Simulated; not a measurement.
# TiPd: energies, forces and stress near the listed structure

A set of self-consistent runs on TiPd under moves of single atoms, swapped elements, to map its energy surface near the listed cell.

Method: DFT PBEsol, scalar-relativistic, plane waves, PAW.

1 further run of the same task is left out (set aside as unsound or not needed).

### 1 Starting point

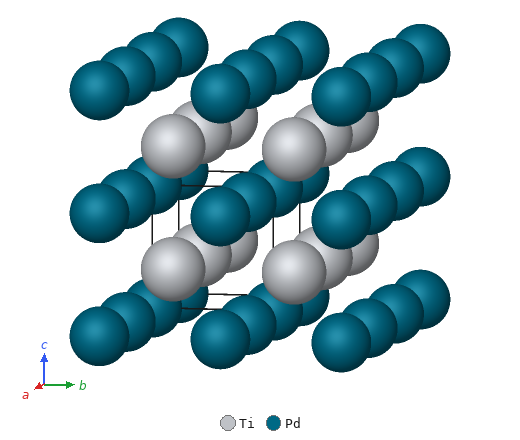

Start, viewed slightly off an axis; titanium light grey, palladium blue. 3×2×2 cells are drawn. Atoms on the faces are drawn again on the opposite ones.

Coordinates:

```cif
data_structure
_symmetry_space_group_name_H-M 'P 1'
_symmetry_Int_Tables_number 1
_cell_length_a 3.1800
_cell_length_b 3.1800
_cell_length_c 3.1800
_cell_angle_alpha 90.000
_cell_angle_beta 90.000
_cell_angle_gamma 90.000
_cell_volume 32.16
loop_
_atom_site_label
_atom_site_type_symbol
_atom_site_fract_x
_atom_site_fract_y
_atom_site_fract_z
_atom_site_occupancy
Ti1 Ti 0.50000 0.50000 0.50000 1
Pd1 Pd 0.00000 0.00000 0.00000 1
```

The structure comes from the Crystallography Open Database.

### 2 One element swapped, cell strained: Pd → Pt, first probe

What differs from the listed cell: Pt takes all sites of Pd, and lengths are scaled by 0.994 as a first guess of the size; strain xx, yy, zz, yz, xz, xy = +3.4, +3.4, +3.4, +0.0, +0.0, +0.0 %.

File input.yaml:

```yaml
crystal:
  lattice:
    - [3.2681356463, 0.0, 0.0]
    - [0.0, 3.2681356463, 0.0]
    - [0.0, 0.0, 3.2681356463]
  atoms:
    - { symbol: Ti, position: [0.5, 0.5, 0.5] }
    - { symbol: Pt, position: [0.0, 0.0, 0.0] }
basis:
  ecutwfc: 420
kpoints:
  mp_grid: { grid: [6, 6, 6] }
hamiltonian:
  xc: pbesol
scf:
  occupations: { method: gaussian, width: 0.1 }
output:
  forces: true
  stress: true
  eigenvalues: true
```

On the command line:

```bash
dft run input.yaml --threads 1 --pin off --max-ram 1331MiB --backend cpu --events-out ev --progress --plain --runs-dir out
```

The log of the run (excerpt; [...] marks lines left out):

```text
Warning: RAYON_NUM_THREADS=1 ignored (pool sized by the plan → 1); use --threads N
[...]
Pseudopotentials: kind: paw
Pseudopotential: Ti, paw, valence charge 12, recommended cutoff 420 eV (normal), Ti.paw
Pseudopotential: Pt, paw, valence charge 18, recommended cutoff 420 eV (normal), Pt.paw
Functional definition: PBEsol
[...]
Crystal: 2 atoms, lattice volume = 34.906 Å³
Basis set: ecut = 420 eV, 691 PW (Γ), exchange–correlation on 48×48×48 points (8 copies of the dense FFT grid, shifted against one another)
Bands: 19, of which v1, the nominal top of the filled ones, is band 15 counted from 1 (14 counted from 0)
Symmetry: 48 space group operations
Space group: Pm-3m (ITA 221), of the structure as read, at distance tolerance 3.3e-5 Å
k-points: 20 of 216
[...]
SCF iter   1: F=—  HF=-14859.050652 eV  |F-HF|=—  |Δ(HF+E_count)|=         —  Δρ=9.30e-3  dr2=3.04e-2  ethr=1.77e-3  ⟨swp⟩=4.3  Hψ=1477  notcnv=0
[...]
SCF iter   6: F=-14859.042629 eV  HF=-14859.042629 eV  |F-HF|=6.48e-10  |Δ(HF+E_count)|=   2.16e-9  Δρ=1.73e-6  dr2=8.28e-10  ethr=1.30e-10  ⟨swp⟩=2.0  Hψ=1213  notcnv=0
[...]
SCF converged after 6 iterations
Free energy (F): -14859.042629 eV
[...]
E sigma→0 (E₀):  -14859.032241 eV
Entropy (-TS):   -0.020776 eV (-10.388 meV/atom)
Fermi energy:    16.689410 eV
[...]
--- Forces (eV/Å), atoms counted from 1 ---
  atom   1  Ti     0.00000000     0.00000000    -0.00000000
  atom   2  Pt    -0.00000000    -0.00000000    -0.00000000
[...]
--- Stress (GPa, compression-positive) ---
      -18.847934      -0.000000       0.000000
       -0.000000     -18.847934       0.000000
        0.000000       0.000000     -18.847934
  P = ⅓ Tr σ = -18.8479 GPa (-188.479 kbar)
--- Band table (eV; the first three rows and the last of 20) ---
  k-point 0: bands = ["-81.9920", "-40.8258", "-36.1347", "-36.1347", "-36.1347", "-17.0857", "-17.0857", "-17.0857", "8.4665", "11.5864", "11.5864", "13.8981", "13.8981", "13.8981", "17.2293", "17.2293", "18.6522", "18.6522", "18.6522"]
[...]
```

Run time: 3.4 s. Hardware: 1 thread of an x86-64 CPU, shared host; peak memory 0.32 GiB.

### 3 One element swapped, cell strained: Pd → Pt

Changes to input.yaml since step 2:

```diff
@@ -11,3 +11,3 @@
 kpoints:
-  mp_grid: { grid: [6, 6, 6] }
+  mp_grid: { grid: [14, 14, 14] }
 hamiltonian:
@@ -20 +20,2 @@
   eigenvalues: true
+  populations: true
```

On the command line:

```bash
dft run input.yaml --threads 1 --pin off --max-ram 1331MiB --backend cpu --events-out ev --progress --plain --runs-dir out
```

The log of the run (excerpt; [...] marks lines left out):

```text
Warning: RAYON_NUM_THREADS=1 ignored (pool sized by the plan → 1); use --threads N
[...]
[... 4 set-up lines as earlier in the session ...]
[...]
Crystal: 2 atoms, lattice volume = 34.906 Å³
Basis set: ecut = 420 eV, 691 PW (Γ), exchange–correlation on 48×48×48 points (8 copies of the dense FFT grid, shifted against one another)
Bands: 19, of which v1, the nominal top of the filled ones, is band 15 counted from 1 (14 counted from 0)
[... 2 set-up lines as earlier in the session ...]
k-points: 120 of 2744
[...]
SCF iter   1: F=—  HF=-14859.046200 eV  |F-HF|=—  |Δ(HF+E_count)|=         —  Δρ=9.72e-3  dr2=3.17e-2  ethr=1.77e-3  ⟨swp⟩=4.1  Hψ=8856  notcnv=0
[...]
SCF converged after 6 iterations
Free energy (F): -14859.037492 eV
[...]
E sigma→0 (E₀):  -14859.028965 eV
Entropy (-TS):   -0.017054 eV (-8.527 meV/atom)
Fermi energy:    16.648346 eV
[...]
--- Forces (eV/Å), atoms counted from 1 ---
  atom   1  Ti     0.00000000    -0.00000000    -0.00000000
  atom   2  Pt     0.00000000    -0.00000000    -0.00000000
[...]
--- Stress (GPa, compression-positive) ---
      -18.510724      -0.000000       0.000000
        0.000000     -18.510724       0.000000
        0.000000       0.000000     -18.510724
  P = ⅓ Tr σ = -18.5107 GPa (-185.107 kbar)
--- Band table (eV; the first three rows and the last of 120) ---
  k-point 0: bands = ["-81.9624", "-40.8827", "-36.1065", "-36.1065", "-36.1065", "-17.1395", "-17.1395", "-17.1395", "8.4692", "11.5990", "11.5990", "13.9120", "13.9120", "13.9120", "17.2030", "17.2030", "18.6144", "18.6144", "18.6144"]
[...]
--- Löwdin populations: 2 sites ---
  site symbol       q [e]
     0     Ti     11.6537
     1     Pt     18.0236
  spilling = 0.010756 (of n_electrons = 30.000000)
```

It took 11 s on 1 thread of an x86-64 CPU, shared host; peak memory 0.38 GiB.

By site:

```
atom  Löwdin electrons
 Ti1             11.65
 Pt2             18.02
```

The Löwdin counts miss 0.32 of the 30 electrons, which the atomic orbitals do not span, so they are no charges.

### 4 Variant: ecutrho_ratio 9

Changes to input.yaml since step 3:

```diff
@@ -10,2 +10,3 @@
   ecutwfc: 420
+  ecutrho_ratio: 9
 kpoints:
@@ -18,4 +19,3 @@
   forces: true
+  eigenvalues: true
   stress: true
-  eigenvalues: true
-  populations: true
```

On the command line:

```bash
dft run input.yaml --threads 1 --pin off --max-ram 1331MiB --backend cpu --events-out ev --progress --plain --runs-dir out
```

The log of the run (excerpt; [...] marks lines left out):

```text
Warning: RAYON_NUM_THREADS=1 ignored (pool sized by the plan → 1); use --threads N
[...]
[... 4 set-up lines as earlier in the session ...]
[...]
Crystal: 2 atoms, lattice volume = 34.906 Å³
Basis set: ecut = 420 eV, 691 PW (Γ), exchange–correlation on 72×72×72 points (8 copies of the dense FFT grid, shifted against one another)
Bands: 19, of which v1, the nominal top of the filled ones, is band 15 counted from 1 (14 counted from 0)
[... 2 set-up lines as earlier in the session ...]
k-points: 120 of 2744
[...]
SCF iter   1: F=—  HF=-14859.046150 eV  |F-HF|=—  |Δ(HF+E_count)|=         —  Δρ=9.72e-3  dr2=3.17e-2  ethr=1.77e-3  ⟨swp⟩=4.0  Hψ=8854  notcnv=0
[...]
SCF iter   6: F=-14859.037487 eV  HF=-14859.037487 eV  |F-HF|=1.67e-10  |Δ(HF+E_count)|=   1.21e-8  Δρ=1.08e-6  dr2=2.85e-10  ethr=9.03e-11  ⟨swp⟩=2.1  Hψ=7287  notcnv=0
[...]
SCF converged after 6 iterations
Free energy (F): -14859.037487 eV
[...]
E sigma→0 (E₀):  -14859.028960 eV
Entropy (-TS):   -0.017054 eV (-8.527 meV/atom)
Fermi energy:    16.648346 eV
[...]
--- Forces (eV/Å), atoms counted from 1 ---
  atom   1  Ti     0.00000000     0.00000000    -0.00000000
  atom   2  Pt    -0.00000000     0.00000000     0.00000000
[...]
--- Stress (GPa, compression-positive) ---
      -18.510739      -0.000000       0.000000
        0.000000     -18.510739       0.000000
        0.000000       0.000000     -18.510739
  P = ⅓ Tr σ = -18.5107 GPa (-185.107 kbar)
--- Band table (eV; the first three rows and the last of 120) ---
  k-point 0: bands = ["-81.9624", "-40.8827", "-36.1065", "-36.1065", "-36.1065", "-17.1395", "-17.1395", "-17.1395", "8.4692", "11.5990", "11.5990", "13.9120", "13.9120", "13.9120", "17.2030", "17.2030", "18.6144", "18.6144", "18.6144"]
[...]
```

Wall time 10 s (1 thread of an x86-64 CPU, shared host); peak memory 0.42 GiB.

```
    run     ending  energy change  pressure (GPa)  gap (eV)  force (eV/Å)  cycles  time
 step 3  converged              0           -18.5      0.00          0.00       6  11 s
variant  converged   0.0 meV/atom           -18.5      0.00          0.00       6  10 s
```

Changing the numerical grids hardly moves the energy: 0.0 meV/atom.

### 5 One atom moved

The change: atom 1 (Ti) moved by 0.23 Å.

File input.yaml:

```yaml
crystal:
  lattice:
    - [3.18, 0.0, 0.0]
    - [0.0, 3.18, 0.0]
    - [0.0, 0.0, 3.18]
  atoms:
    - { symbol: Ti, position: [0.5, 0.5, 0.570754717] }
    - { symbol: Pd, position: [0.0, 0.0, 0.0] }
basis:
  ecutwfc: 420
kpoints:
  mp_grid: { grid: [12, 12, 12] }
hamiltonian:
  xc: pbesol
scf:
  occupations: { method: gaussian, width: 0.1 }
output:
  forces: true
  stress: true
  eigenvalues: true
  populations: true
```

On the command line:

```bash
dft run input.yaml --threads 1 --pin off --max-ram 1331MiB --backend cpu --events-out ev --progress --plain --runs-dir out
```

The log of the run (excerpt; [...] marks lines left out):

```text
Warning: RAYON_NUM_THREADS=1 ignored (pool sized by the plan → 1); use --threads N
[...]
[... 2 set-up lines as earlier in the session ...]
Pseudopotential: Pd, paw, valence charge 18, recommended cutoff 420 eV (normal), Pd.paw
[... 1 set-up line as earlier in the session ...]
[...]
Crystal: 2 atoms, lattice volume = 32.157 Å³
Basis set: ecut = 420 eV, 619 PW (Γ), exchange–correlation on 48×48×48 points (8 copies of the dense FFT grid, shifted against one another)
Bands: 19, of which v1, the nominal top of the filled ones, is band 15 counted from 1 (14 counted from 0)
Symmetry: 8 space group operations
Space group: P4mm (ITA 99), of the structure as read, at distance tolerance 3.2e-5 Å
k-points: 196 of 1728 (time reversal used)
[...]
SCF converged after 6 iterations
Free energy (F): -9381.413079 eV
[...]
E sigma→0 (E₀):  -9381.404439 eV
Entropy (-TS):   -0.017281 eV (-8.640 meV/atom)
Fermi energy:    16.802640 eV
[...]
--- Forces (eV/Å), atoms counted from 1 ---
  atom   1  Ti     0.00000000     0.00000000    -0.64551829
  atom   2  Pd     0.00000000     0.00000000     0.64560795
[...]
--- Stress (GPa, compression-positive) ---
       -4.534753       0.000000      -0.000000
        0.000000      -4.534753       0.000000
       -0.000000       0.000000      -5.761375
  P = ⅓ Tr σ = -4.9436 GPa (-49.436 kbar)
--- Band table (eV; the first three rows and the last of 196) ---
  k-point 0: bands = ["-68.2828", "-40.4392", "-34.0157", "-34.0157", "-33.9707", "-16.7106", "-16.7106", "-16.6892", "9.4849", "11.5743", "11.7513", "13.6417", "13.8036", "13.8036", "17.0315", "17.3348", "18.8612", "18.8612", "19.0096"]
[...]
--- Löwdin populations: 2 sites ---
  site symbol       q [e]
     0     Ti     12.1974
     1     Pd     17.1995
  spilling = 0.020101 (of n_electrons = 30.000000)
```

Wall time 27 s (1 thread of an x86-64 CPU, shared host); peak memory 0.43 GiB.

By site:

```
atom  Löwdin electrons
 Ti1             12.20
 Pd2             17.20
```

The Löwdin counts miss 0.60 of the 30 electrons, which the atomic orbitals do not span, so they are no charges.

[end of part 1 of 2]
